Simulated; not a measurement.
## Run report: Ge, single-point calculation (part 1 of 2)

- system: Ge (20 atoms in the cell)
- method: DFT PBEsol, scalar-relativistic, plane waves, PAW, no spin polarisation

The structure derives from a Materials Project entry. It belongs to a series of runs on one base structure; here: last frame at 1100 K on a finer mesh. Figures and captions count atoms from 1; the log counts them from 0 in places.

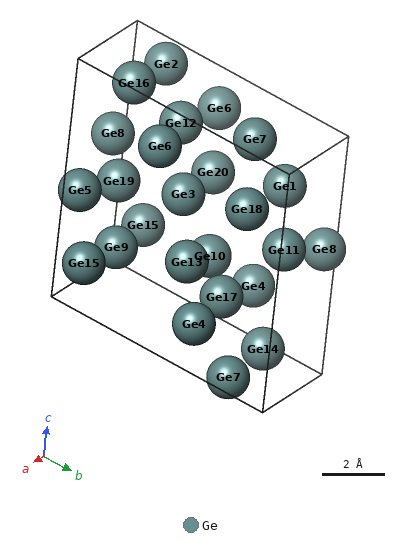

*The structure as given in the input (spheres-only view of the cell of the calculation, seen slightly off an axis; atoms are numbered from 1 in the order of the input). An atom can appear more than once, as a periodic image.*

### Input file
```yaml
crystal:
  lattice:
    - [5.2758605835, -2.8793440181, -4.9855692078]
    - [-5.2758605835, 2.8793440181, -4.9855692078]
    - [2.6379302918, 5.7586880363, 4.9855692078]
  atoms:
    - { symbol: Ge, position: [0.4251715482, 0.8447205069, 0.7845764571] }
    - { symbol: Ge, position: [0.2072678662, 0.2000700605, 0.9491908586] }
    - { symbol: Ge, position: [0.6311694843, 0.4471478675, 0.5891147668] }
    - { symbol: Ge, position: [0.0049726224, 0.6507716582, 0.2037327178] }
    - { symbol: Ge, position: [0.8524770628, 0.0374343311, 0.4425375666] }
    - { symbol: Ge, position: [0.9631917005, 0.3999162021, 0.8208191016] }
    - { symbol: Ge, position: [0.7352943153, 0.7640397728, 0.9910825481] }
    - { symbol: Ge, position: [0.1836697964, 0.9925092838, 0.5513063848] }
    - { symbol: Ge, position: [0.5937028237, 0.1641219479, 0.2224264646] }
    - { symbol: Ge, position: [0.2950221415, 0.5127619178, 0.3081542213] }
    - { symbol: Ge, position: [0.6707095857, 0.9335159333, 0.5996359012] }
    - { symbol: Ge, position: [0.4421594784, 0.3540590603, 0.8140061475] }
    - { symbol: Ge, position: [0.8706144745, 0.5552157405, 0.397159354] }
    - { symbol: Ge, position: [0.246710152, 0.7846312434, 0.0432777573] }
    - { symbol: Ge, position: [0.0366625409, 0.1370534231, 0.2135648788] }
    - { symbol: Ge, position: [0.6979619335, 0.1871671193, 0.9420937801] }
    - { symbol: Ge, position: [0.5779060304, 0.6552031849, 0.2518432939] }
    - { symbol: Ge, position: [0.9269873807, 0.8111284098, 0.7507902698] }
    - { symbol: Ge, position: [0.4296441119, 0.1012729325, 0.4460049927] }
    - { symbol: Ge, position: [0.1348598256, 0.4467444715, 0.6009156655] }
basis:
  ecutwfc: 420
kpoints:
  mp_grid: { grid: [6, 6, 6] }
hamiltonian:
  xc: pbesol
scf:
  occupations: { method: fermi_dirac, width: 0.0948 }
output:
  forces: true
  stress: true
  eigenvalues: true
  populations: true
```

Machine: 4 threads of Intel Xeon @ 2.50GHz (Skylake/Cascade Lake), 189 GiB of memory available, shared host.

Launched with:
```bash
dft run input.yaml --threads 4 --pin off --max-ram 9216MiB --backend cpu --events-out ev --progress --plain --runs-dir out
```

### Output
```
Engine: dft, x86_64-unknown-linux-gnu
Pseudopotentials: kind: paw
Pseudopotential: Ge, paw, valence charge 14, recommended cutoff 420 eV (normal), Ge.paw
Functional definition: PBEsol
  exchange = pbesol_x
  correlation = pbesol_c
Crystal: 20 atoms, lattice volume = 378.679 Å³
Basis set: ecut = 420 eV, 7409 PW (Γ), exchange–correlation on 108×108×108 points (8 copies of the dense FFT grid, shifted against one another)
Bands: 168, of which v1, the nominal top of the filled ones, is band 140 counted from 1 (139 counted from 0)
Symmetry: 1 space group operations
Space group: P1 (ITA 1), of the structure as read, at distance tolerance 7.2e-5 Å
k-points: 112 of 216 (time reversal used)
Non-local potential: Ge, projectors of the file, l = 0: 2, l = 1: 2, l = 2: 3, l = 3: 1
PAW form: soft (Blöchl's): semilocal exchange-correlation on the pseudo side does not see the compensation charge
PAW frozen core: Ge, regenerated for the run's functional, and the local potential with it (the file was generated under x = pbe(κ = 0.804, μ = 0.2195149727645171), c = pbe(β = 0.06672455060314922))
PAW one-centre angular grid: Ge, 590 points (default); XC on 64 Gauss nodes
Initial density: superposition of atomic densities (neutral atoms: chi_scale 0, normalization atom), corrected by the library's trained network
Initial wavefunctions: pseudopotential atomic-orbital guess
Functional: x = pbesol(κ = 0.804, μ = 0.12345679012345678), c = pbesol(β = 0.046)
SCF iter   1: F=—  HF=-85064.337275 eV  |F-HF|=—  |Δ(HF+E_count)|=         —  Δρ=2.20e-3  dr2=1.83e-2  ethr=1.77e-3  ⟨swp⟩=5.7  Hψ=65872  notcnv=0  defer=109
preconditioner: auto → Kerker (q_TF=auto, 2.594 Å⁻¹)  [metal: Δε(μ)=0.003 eV  Ē_g=22.122 eV  σ=0.095 eV  W_gap=0.01  n_scr=116 (ndim 8)  ℏωp=31.9 eV  f_vac=0.000  D(μ)=8.47/eV (n_scr^D=52)]
SCF iter   2: F=—  HF=-85064.322433 eV  |F-HF|=—  |Δ(HF+E_count)|=   1.48e-2  Δρ=1.18e-3  dr2=6.72e-3  ethr=6.54e-6  ⟨swp⟩=2.0  Hψ=33042  notcnv=0  defer=168
SCF iter   3: F=—  HF=-85064.321773 eV  |F-HF|=—  |Δ(HF+E_count)|=   6.60e-4  Δρ=5.21e-4  dr2=1.59e-3  ethr=2.40e-6  ⟨swp⟩=1.4  Hψ=17783  notcnv=0  defer=168
SCF iter   4: F=—  HF=-85064.321528 eV  |F-HF|=—  |Δ(HF+E_count)|=   2.45e-4  Δρ=9.77e-5  dr2=4.46e-5  ethr=5.69e-7  ⟨swp⟩=2.0  Hψ=21081  notcnv=0  defer=168
SCF iter   5: F=—  HF=-85064.321495 eV  |F-HF|=—  |Δ(HF+E_count)|=   3.28e-5  Δρ=5.09e-5  dr2=1.01e-5  ethr=1.59e-8  ⟨swp⟩=2.0  Hψ=33461  notcnv=0  defer=168
SCF iter   6: F=—  HF=-85064.321486 eV  |F-HF|=—  |Δ(HF+E_count)|=   8.57e-6  Δρ=1.42e-5  dr2=1.09e-6  ethr=3.62e-9  ⟨swp⟩=2.0  Hψ=33468  notcnv=0  defer=168
SCF iter   7: F=—  HF=-85064.321486 eV  |F-HF|=—  |Δ(HF+E_count)|=   2.24e-8  Δρ=5.53e-6  dr2=1.19e-7  ethr=3.89e-10  ⟨swp⟩=2.0  Hψ=33453  notcnv=0  defer=168
SCF iter   8: F=-85064.321486 eV  HF=-85064.321486 eV  |F-HF|=1.19e-8  |Δ(HF+E_count)|=   3.06e-8  Δρ=1.57e-6  dr2=1.45e-8  ethr=3.57e-11  ⟨swp⟩=7.3  Hψ=66262  notcnv=0
SCF 1 converged in 8 iterations: F = -85064.321486 eV  dr2 = 1.45e-8
  greatest PAW one-centre occupation: 0.998 electrons in one spin orbital (limit 2), on the Ge atom at site 10 (counted from 0), in its partial waves of l = 2
```

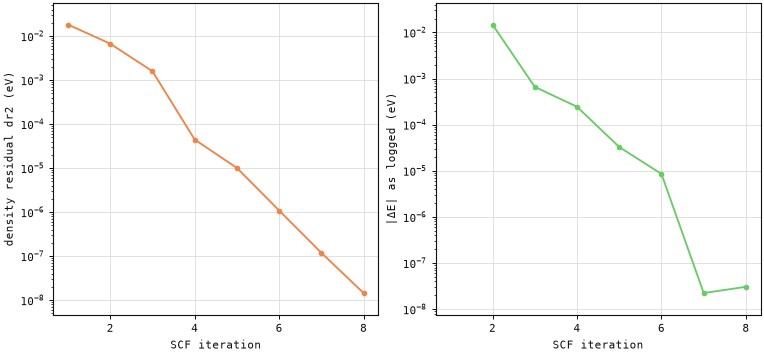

*Convergence of the self-consistent field: density residual dr2 and size of the energy change against the SCF iteration.*

The residual falls at every step.

```
SCF converged after 8 iterations
Free energy (F): -85064.321486 eV
Harris-Foulkes:  -85064.321486 eV  (|F-HF|=1.19e-8)
Internal energy: -85064.070818 eV  (E = F + TS)
E sigma→0 (E₀):  -85064.196152 eV
Entropy (-TS):   -0.250668 eV (-12.533 meV/atom)
Fermi energy:    10.763791 eV
--- Per-component energies (eV) ---
  E_band       = -2347.271908
  E_kinetic    = 2223.358412
  E_local      = -43821.094613  (includes V_loc(G=0)·N_el)
  E_nonlocal   = 8357.532195
  E_hartree    = 19183.530795
  E_xc         = -1505.492632
  E_vxc        = -1300.862658  (∫ρ·V_xc dr)
  E_paw        = -39532.495500  (= ΣΔE_a)
  E_vpaw       = -6173.261185  (= ΣTr[D̂ρ^β])
  E_aug_tail   = 0.006141  (compensation charges beyond the density's cutoff)
  E_ewald      = -29987.774341
  E_core_change = 18.358725  (= ΣΔE_core)
  E_smearing   = -0.250668  (= −TS)
  E_closure    = -0.000000  (closes the sum)
  Σ components = -85064.321486   (vs F -85064.321486, Δ=0.00e0)
--- Forces (eV/Å), atoms counted from 1 ---
  atom   1  Ge    -0.17626317    -0.23627650     0.94589166
  atom   2  Ge     0.13684784     0.31262085     0.04290781
  atom   3  Ge    -0.43590931     0.76481697    -0.61836584
  atom   4  Ge     0.16707566    -0.51593692    -0.57172946
  atom   5  Ge    -0.83019792    -0.28383890    -0.85510444
  atom   6  Ge     0.39078202    -0.27236722     0.07366720
  atom   7  Ge     0.08861535    -0.09562121     0.03620560
  atom   8  Ge     0.53025303    -0.20295413     0.76910527
  atom   9  Ge    -0.33321665    -0.31131627    -0.31928457
  atom  10  Ge     0.44847738     0.35060103     0.38854714
  atom  11  Ge    -0.98012934     1.05272874     0.68366609
  atom  12  Ge     0.09806439     0.78191241    -0.46185504
  atom  13  Ge     0.18314182     0.02913714     0.78721986
  atom  14  Ge     0.06762519    -0.20719907    -0.33423765
  atom  15  Ge    -0.13633504     0.06147906    -0.32906541
  atom  16  Ge     0.46833869     0.61752028    -0.67820748
  atom  17  Ge    -0.99908776    -1.18215929    -0.11891327
  atom  18  Ge     1.30085674     0.50753385    -0.12471567
  atom  19  Ge    -0.33768700    -1.06800787     0.88114822
  atom  20  Ge     0.34875630    -0.10267750    -0.19688309
  max |Σ_I F_I| component: 8.20e-6 eV/Å
--- Stress (GPa, compression-positive) ---
        0.986325      -0.235385      -0.096046
       -0.235385       0.896403      -0.116071
       -0.096046      -0.116071       2.303680
  P = ⅓ Tr σ = 1.3955 GPa (13.955 kbar)
--- Band table (eV; the first three rows and the last of 112) ---
  k-point 0: bands = ["-14.1096", "-14.0762", "-14.0597", "-14.0590", "-14.0396", "-14.0240", "-14.0206", "-14.0066", "-13.9961", "-13.9871", "-13.9787", "-13.9751", "-13.9660", "-13.9632", "-13.9579", "-13.9506", "-13.9441", "-13.9426", "-13.9411", "-13.9351", "-13.9322", "-13.9235", "-13.9188", "-13.9159", "-13.9131", "-13.9115", "-13.9077", "-13.9073", "-13.9059", "-13.9007", "-13.8981", "-13.8966", "-13.8932", "-13.8899", "-13.8869", "-13.8857", "-13.8823", "-13.8794", "-13.8782", "-13.8767",
      "-13.8751", "-13.8700", "-13.8689", "-13.8641", "-13.8634", "-13.8590", "-13.8567", "-13.8536", "-13.8528", "-13.8510", "-13.8494", "-13.8476", "-13.8411", "-13.8391", "-13.8372", "-13.8351", "-13.8349", "-13.8316", "-13.8299", "-13.8284", "-13.8253", "-13.8250", "-13.8238", "-13.8206", "-13.8175", "-13.8155", "-13.8138", "-13.8123", "-13.8109", "-13.8099", "-13.8050", "-13.8044", "-13.8027", "-13.7996", "-13.7987", "-13.7972", "-13.7921", "-13.7909", "-13.7879", "-13.7873",
      "-13.7847", "-13.7809", "-13.7785", "-13.7771", "-13.7758", "-13.7723", "-13.7678", "-13.7648", "-13.7634", "-13.7592", "-13.7577", "-13.7526", "-13.7480", "-13.7456", "-13.7451", "-13.7348", "-13.7204", "-13.6931", "-13.6847", "-13.6740", "-2.6498", "-0.1984", "0.1419", "0.3437", "0.5723", "0.8587", "0.9121", "1.0399", "1.1570", "1.5317", "1.5790", "1.6576", "1.8536", "2.7082", "3.7619", "4.1254", "4.9379", "5.9786", "6.2246", "6.6694",
      "6.7520", "7.1588", "7.2936", "7.3626", "7.8586", "7.9711", "8.0611", "8.2691", "8.2905", "8.4966", "8.6823", "8.7542", "8.8143", "8.8804", "9.0799", "9.1565", "9.4303", "9.9389", "10.1726", "10.2387", "10.3741", "10.5997", "10.6565", "11.0841", "11.4077", "11.8330", "12.3142", "12.4964", "12.5710", "12.7171", "13.0891", "13.1912", "13.2595", "13.4650", "13.5301", "13.8212", "13.9587", "14.3132", "14.4208", "14.7429",
      "14.8672", "15.0941", "15.4420", "15.7605", "15.9731", "16.0624", "16.2570", "16.6020"]
```

The PBEsol single point behind this (20 atoms in its input) took 7.4 min of wall time on 4 threads of Intel Xeon at 2.5 GHz (Skylake/Cascade Lake). The machine was shared, and the program was a development build.
